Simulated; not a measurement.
**Geometry relaxation, with input and output: P2S**

- system: P2S
- method: RKS PBE0-D4/def2-TZVP

The geometry: GFN1-xTB start. Figures and captions count atoms from 1; the log counts them from 0 in places.

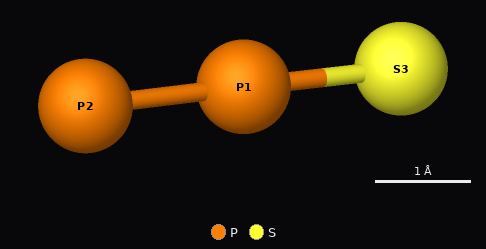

**Figure 1.** The input geometry (ball-and-stick view, seen at a tilt; atoms are numbered from 1 in the order of the input). Bond lengths as drawn: P–P 1.90 Å and P–S 1.89 Å.

Input
```yaml
crystal:
  periodic: [false, false, false]
  atoms:
    - {symbol: P, position_ang: [-0.001340, -0.004580, -0.000580]}
    - {symbol: P, position_ang: [1.699980, 0.744160, -0.408670]}
    - {symbol: S, position_ang: [-1.698630, -0.739580, 0.409250]}
basis:
  gaussian: {orbitals: def2-TZVP}
hamiltonian: {xc: pbe0, dispersion: d4}
scf: {lower_state_search: "off"}
output: {orbitals: {seedname: orbitals}}
relax: {f_tol: 0.02, max_steps: 100}
```

Launched with:
```bash
dft run in.yaml --threads 4 --pin off --events-out ev --progress --plain --max-ram 3916MiB
```

Log
```
Functional definition: PBE0
  name "PBE0"
  cite "Adamo & Barone, J. Chem. Phys. 110, 6158 (1999) doi:10.1063/1.478522"
  cite "Perdew, Burke & Ernzerhof, Phys. Rev. Lett. 77, 3865 (1996) doi:10.1103/PhysRevLett.77.3865"
  parent pbe
  parameter a = 0.25
  parameter kappa = 0.804
  parameter beta = 0.06672455060314922
  exchange = (1 - a)*pbe_x(kappa = kappa, mu = beta*pi^2/3) + a*exact_x
  correlation = pbe_c(beta = beta)
these checks for a lower state are left out or cut short: stability, starts, cluster_reference, orbital_swaps, neighbouring_geometries, increment
835 factors; their error is unknown
mean field evaluation 1: about -29401.7693 eV, gradient 1.5e1 eV
mean field evaluation 2: about -29402.0343 eV, gradient 1.2e1 eV
mean field evaluation 4: about -29402.3788 eV, gradient 1.7e0 eV
mean field evaluation 8: about -29402.3905 eV, gradient 7.7e-2 eV
mean field evaluation 16: about -29402.4336 eV, gradient 2.5e-5 eV
mean field -29402.43359040 eV, -1080.5195047620 hartree, gradient 3.1e-6 eV, S^2 0.000000; 0 other end points of the search recorded, 0 dependent functions left out
the calculation of the forces begins
reference -29402.43361154 eV, -1080.5195055387 hartree; 23, 23 occupied and 88, 88 virtual orbitals, 835 factors
relax step   1: F+E_penalty+E_count = -29402.53076952 eV  Δ(F+E_penalty+E_count) = +0.000e0 eV  max|allowed force component| = 5.420e-1 eV/Å  Δτ_max = 0.0000 Å  (16 SCF iters, accepted)
these checks for a lower state are left out or cut short: stability, starts, cluster_reference, orbital_swaps, neighbouring_geometries, increment
835 factors; their error is unknown
mean field -29402.43870110 eV, -1080.5196925767 hartree, gradient 1.8e-6 eV, S^2 0.000000; 0 other end points of the search recorded, 0 dependent functions left out
the calculation of the forces begins
reference -29402.43872224 eV, -1080.5196933537 hartree; 23, 23 occupied and 88, 88 virtual orbitals, 835 factors
relax step   2: F+E_penalty+E_count = -29402.53623560 eV  Δ(F+E_penalty+E_count) = -5.466e-3 eV  max|allowed force component| = 9.086e-2 eV/Å  Δτ_max = 0.0147 Å  (21 SCF iters, accepted)
these checks for a lower state are left out or cut short: stability, starts, cluster_reference, orbital_swaps, neighbouring_geometries, increment
835 factors; their error is unknown
mean field evaluation 32: about -29402.4389 eV, gradient 1.3e-5 eV
mean field -29402.43889524 eV, -1080.5196997113 hartree, gradient 1.5e-6 eV, S^2 0.000000; 0 other end points of the search recorded, 0 dependent functions left out
the calculation of the forces begins
reference -29402.43891638 eV, -1080.5197004882 hartree; 23, 23 occupied and 88, 88 virtual orbitals, 835 factors
relax step   3: F+E_penalty+E_count = -29402.53638278 eV  Δ(F+E_penalty+E_count) = -1.472e-4 eV  max|allowed force component| = 2.962e-3 eV/Å  Δτ_max = 0.0020 Å  (23 SCF iters, accepted)
```

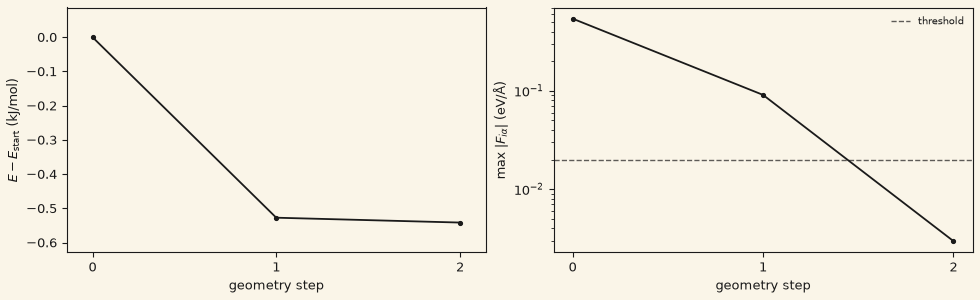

**Figure 2.** Progress of the relaxation, step by step (the first geometry is step 0 here and step 1 in the log). P2 moves most after the best rigid fit: 0.013 Å. By element the largest moves are P 0.013 Å, S 0.008 Å. Among the contacts that change: P1–P2 1.903 → 1.885 Å. After 2 geometry steps the energy has fallen by 0.54 kJ/mol. Largest force component: 0.54 eV/Å at the start, 0.003 eV/Å at the end. (Atoms are counted from 1 in the order of the input.)

```
Total energy: -29402.53640392 eV, -1080.5232830892 hartree
Atom 0 at     0.002157    -0.000074    -0.000748 Å, force    -0.001023     0.002962     0.001017 eV/Å
Atom 1 at     1.689085     0.737907    -0.406386 Å, force     0.000477    -0.001499    -0.000501 eV/Å
Atom 2 at    -1.691232    -0.737832     0.407134 Å, force     0.000547    -0.001463    -0.000516 eV/Å
Dipole moment:     0.086923     0.037968    -0.020915 e Å
Checks for a lower state left out: stability, starts, cluster_reference, orbital_swaps, neighbouring_geometries, increment
```

Trajectory as extended XYZ (Å, eV, eV/Å), 3 frames, from step=1 to step=3
```
3
Properties=species:S:1:pos:R:3:forces:R:3 step=1 energy=-29402.53077
P    -0.0013   -0.0046   -0.0006    0.4511   0.2119  -0.1052
P     1.7000    0.7442   -0.4087   -0.5420  -0.2449   0.1286
S    -1.6986   -0.7396    0.4093    0.0909   0.0330  -0.0234
3
Properties=species:S:1:pos:R:3:forces:R:3 step=2 energy=-29402.53624
P     0.0031   -0.0005   -0.0012   -0.0804  -0.0288   0.0208
P     1.6872    0.7375   -0.4058    0.0909   0.0366  -0.0226
S    -1.6903   -0.7370    0.4070   -0.0105  -0.0078   0.0018
3
Properties=species:S:1:pos:R:3:forces:R:3 step=3 energy=-29402.53638
P     0.0022   -0.0001   -0.0007   -0.0010   0.0030   0.0010
P     1.6891    0.7379   -0.4064    0.0005  -0.0015  -0.0005
S    -1.6912   -0.7378    0.4071    0.0005  -0.0015  -0.0005
```

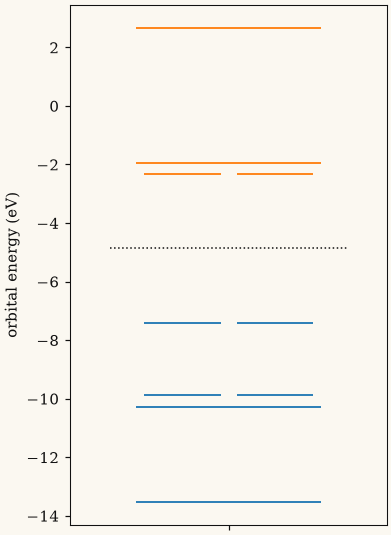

**Figure 3.** Orbital energies near the frontier; the dotted line parts filled from empty levels, and levels within 0.02 eV of each other stand side by side. Highest filled −7.40 eV, lowest empty −2.33 eV, 5.07 eV apart.

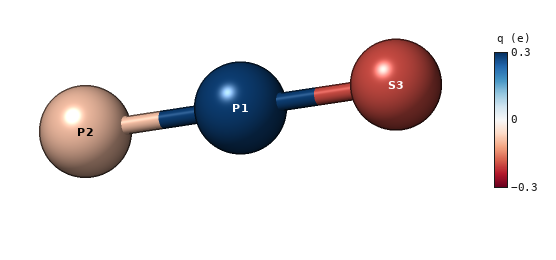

**Figure 4.** Mulliken charges, as the colour of each atom (ball-and-stick view, seen at a tilt; atoms are numbered from 1 in the order of the input; Mulliken charges depend strongly on the basis). By element: P −0.09 to +0.28 and S −0.19 e.

Summary

| quantity | value |
| --- | --- |
| outcome | converged |
| total energy | −29402.5364 eV |
| mean-field energy | −29402.4389 eV |
| dispersion energy | −0.0975 eV |
| HOMO | −7.40 eV |
| LUMO | −2.33 eV |
| largest force (length of the vector) at the end | 0.003 eV/Å |
| dipole moment | 0.47 D |
| hardware | 4 threads of Arm Neoverse V1, 23 GiB of memory available, shared host |
| wall time | 1.9 s (CPU time 6.7 s) |
| peak memory | 0.2 GiB |
